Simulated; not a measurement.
Run report: GdCuPb, single-point calculation (part 1 of 3)

The run: single-point calculation of GdCuPb (P6₃/mmc, 6 atoms in the cell). Method and program: DFT r2SCAN, scalar-relativistic, plane waves, PAW, spin-polarised.

The structure derives from a Materials Project entry. Figures and captions count atoms from 1; the log counts them from 0 in places.

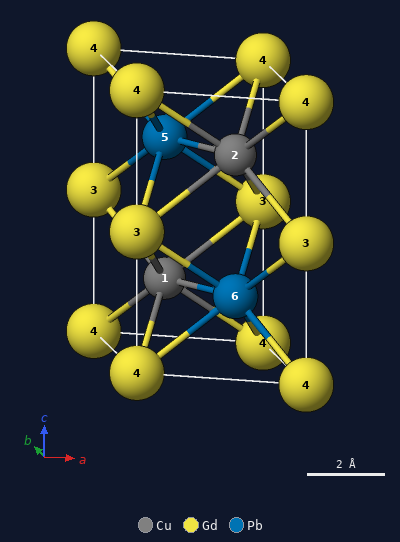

The structure as given in the input (ball-and-stick view of the cell of the calculation, seen slightly off an axis; atoms are numbered from 1 in the order of the input). An atom can appear more than once, as a periodic image. Near neighbours in the periodic cell (some may lie outside the picture): Cu has 6 Gd at 3.27 Å and 3 Pb at 2.65 Å; Gd has 6 Cu at 3.27 Å and 6 Pb at 3.27 Å; Pb has 3 Cu at 2.65 Å and 6 Gd at 3.27 Å.

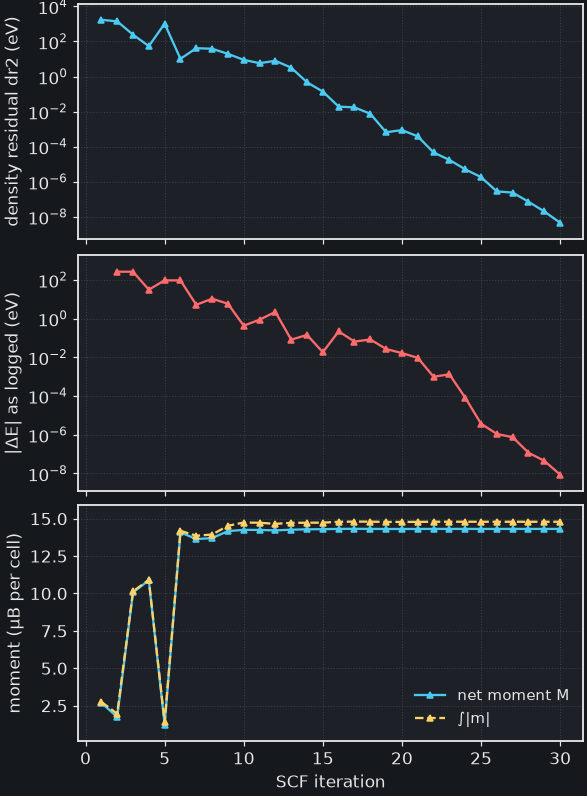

Convergence of the self-consistent field: density residual dr2, size of the energy change and magnetic moment against the SCF iteration. The residual falls unevenly and jumps up by a factor of two or more 2 times on the way down. The net moment goes from 2.7 to 14.3 μB per cell, with excursions between 1.2 and 14.3 on the way.

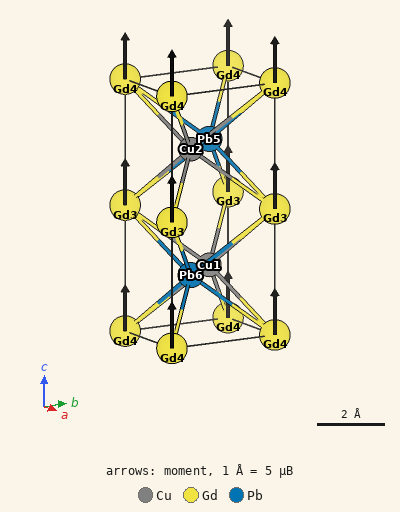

Magnetic moments of the sites as black arrows (ball-and-stick view of the cell of the calculation, seen slightly off an axis; atoms are numbered from 1 in the order of the input); small moments hardly show. The run is collinear, so the axis drawn is arbitrary. Site moments: Gd3, Gd4 (7.13 μB). They are counted near the atoms and needn't add up to the moment of the cell.

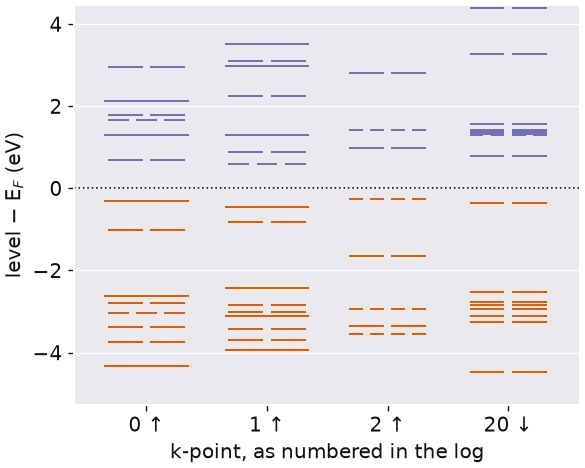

Kohn–Sham levels near the Fermi level (dotted) at the few k-points that the log prints; levels within 0.02 eV of each other stand side by side. The system is metallic on the full mesh.

These pictures come from the run below.

The input
```yaml
crystal:
  lattice:
    - [4.59834682, 0.0, 0.0]
    - [-2.29917341, 3.98228516, 0.0]
    - [0.0, 0.0, 7.61940763]
  atoms:
    - { symbol: Cu, position: [0.3333333333, 0.6666666667, 0.25] }
    - { symbol: Cu, position: [0.6666666667, 0.3333333333, 0.75] }
    - { symbol: Gd, position: [0.0, 0.0, 0.5], spin: 7.0 }
    - { symbol: Gd, position: [0.0, 0.0, 0.0], spin: 7.0 }
    - { symbol: Pb, position: [0.3333333333, 0.6666666667, 0.75] }
    - { symbol: Pb, position: [0.6666666667, 0.3333333333, 0.25] }
basis:
  ecutwfc: 500
kpoints:
  mp_grid: { grid: [6, 6, 4] }
hamiltonian:
  xc: r2scan
scf:
  occupations: { method: gaussian, width: 0.1 }
  lower_state_search: "off"
output:
  forces: true
  stress: true
  eigenvalues: true
  populations: true
  hubbard: { sites: [{ species: Gd, l: f }] }
magnetization:
  spin_polarized: true
```

Command:
```bash
dft run input.yaml --threads 8 --pin off --max-ram 14336MiB --backend cpu --events-out ev --progress --plain --runs-dir out
```

Log
```
Gd: projections on atomic orbitals take those of the free atom [Kr 4d10] 4f7 5s2 5p6 5d1 6s2, of charge +0.00 (hamiltonian.pseudopotentials.projection_atoms); the dataset's partial waves leave at most 2.5e-4 of an orbital's norm unspanned inside its sphere
Engine: dft, aarch64-unknown-linux-gnu
Pseudopotentials: kind: paw
Pseudopotential: Cu, paw, valence charge 19, recommended cutoff 500 eV (meta_gga), Cu.paw
Pseudopotential: Gd, paw, valence charge 18, recommended cutoff 500 eV (meta_gga), Gd.paw
Pseudopotential: Pb, paw, valence charge 14, recommended cutoff 500 eV (meta_gga), Pb.paw
Functional definition: r2SCAN
  parameter k0 = 0.174
  parameter k1 = 0.065
  parameter a1 = 4.9479
  exchange = r2scan_x(k0 = k0, k1 = k1, a1 = a1)
  correlation = r2scan_c
Crystal: 6 atoms, lattice volume = 139.526 Å³
Basis set: ecut = 500 eV, 3549 PW (Γ), exchange–correlation on 144×144×240 points (64 copies of the dense FFT grid, shifted against one another)
Bands: 70, of which v1, the nominal top of the filled ones, is band 51 counted from 1 (50 counted from 0)
Symmetry: 24 space group operations
Space group: P63/mmc (ITA 194), of the structure as read, at distance tolerance 5.2e-5 Å
Magnetic group: BNS 194.263 (UNI 1493), of the structure as read, at distance tolerance 5.2e-5 Å
k-points: 21 of 144
Non-local potential: Cu, projectors of the file, l = 0: 3, l = 1: 2, l = 2: 3, l = 3: 1
Non-local potential: Gd, projectors of the file, l = 0: 3, l = 1: 2, l = 2: 2, l = 3: 3
Non-local potential: Pb, projectors of the file, l = 0: 2, l = 1: 2, l = 2: 2, l = 3: 2
PAW form: soft (Blöchl's): semilocal exchange-correlation on the pseudo side does not see the compensation charge
PAW frozen core: Cu, regenerated for the run's functional (the file was generated under x = pbe(κ = 0.804, μ = 0.2195149727645171), c = pbe(β = 0.06672455060314922))
PAW frozen core: Gd, regenerated for the run's functional (the file was generated under x = pbe(κ = 0.804, μ = 0.2195149727645171), c = pbe(β = 0.06672455060314922))
PAW frozen core: Pb, regenerated for the run's functional (the file was generated under x = pbe(κ = 0.804, μ = 0.2195149727645171), c = pbe(β = 0.06672455060314922))
PAW one-centre angular grid: Cu, 590 points (default); XC on 160 Gauss nodes
PAW one-centre angular grid: Gd, 2702 points (default); XC on 224 Gauss nodes
PAW one-centre angular grid: Pb, 590 points (default); XC on 160 Gauss nodes
Initial density: superposition of atomic densities (chi_scale 0.1, normalization cell, long waves kept (reshape's long-wave potential 0.00 eV rms))
Starting moments: Σ|m| = 14 μB on 2 of 6 sites
Initial wavefunctions: pseudopotential atomic-orbital guess
Functional: x = r2scan, c = r2scan; τ floored in thin density (d = 2e-4 eV/Å³)
```

The r2SCAN single point behind this (6 atoms in its input) took 26 s of wall time on 8 threads of Arm Neoverse V1, with a peak memory of 1.4 GiB. The host was shared with other jobs. The program was a development build.
